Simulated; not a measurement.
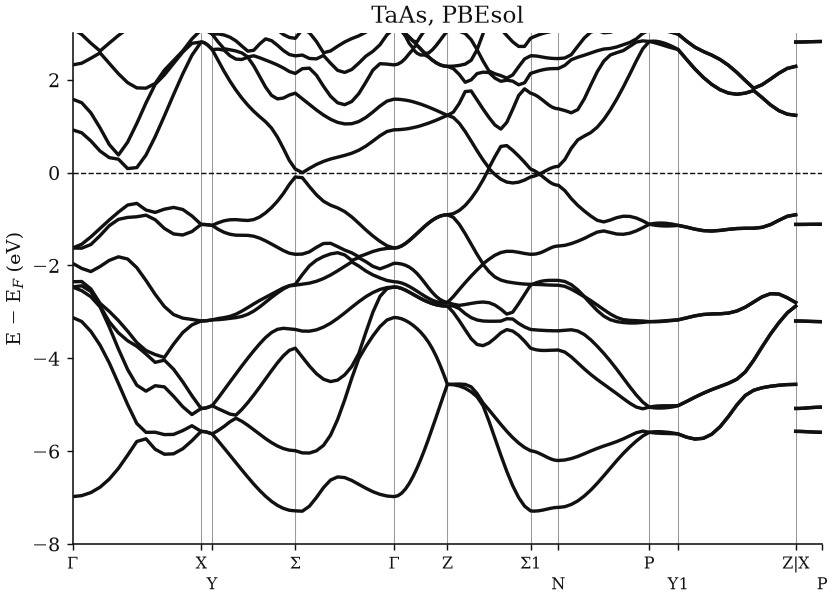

What does this figure show?

Band structure of TaAs, space group I4_1md, 4 atoms in the primitive cell (a = 3.444 Å, c = 11.736 Å (tetragonal axes)). Level of theory: PBEsol, built-in PAW, no spin polarisation, no spin-orbit coupling, 9×9×9 k mesh, 420 eV cutoff, Fermi-Dirac smearing of 0.05 eV. Energies are counted from the Fermi level.

A metal: bands cross the Fermi level along this path. At N the nearest levels lie 0.27 eV below and 0.13 eV above the Fermi level.

Spin-orbit coupling is left out, which matters for Ta and As. The PAW data sets were made with another functional. The bands barely touch at this filling, so a functional that widens gaps may open one. The k mesh is thin for a metal, so its Fermi level is uncertain. The cell is at −4 GPa in this functional. The cell is a database's computed one. Bands are joined in order of energy, so crossings between the computed points show as kinks or gaps. In reduced coordinates of the cell that was run, X is (−0.5, 0.5, 0), Y is (−0.5, 0.5, −0.043), Σ is (−0.272, 0.272, −0.272), Z is (0.5, 0.5, −0.5), Σ1 is (0.272, 0.728, −0.728), N is (0, 0.5, −0.5), P is (−0.25, 0.75, −0.25) and Y1 is (0.043, 0.957, −0.5).

The PBEsol band structure behind this (4 atoms in its input) took 20 s of wall time on 2 threads of Arm Neoverse V2, with a peak memory of 0.45 GiB. Command: `dft run input.yaml --threads 2 --pin off --max-ram 5632MiB --backend cpu --events-out ev --progress --plain --runs-dir out`. The host was shared, and the program was a development build.
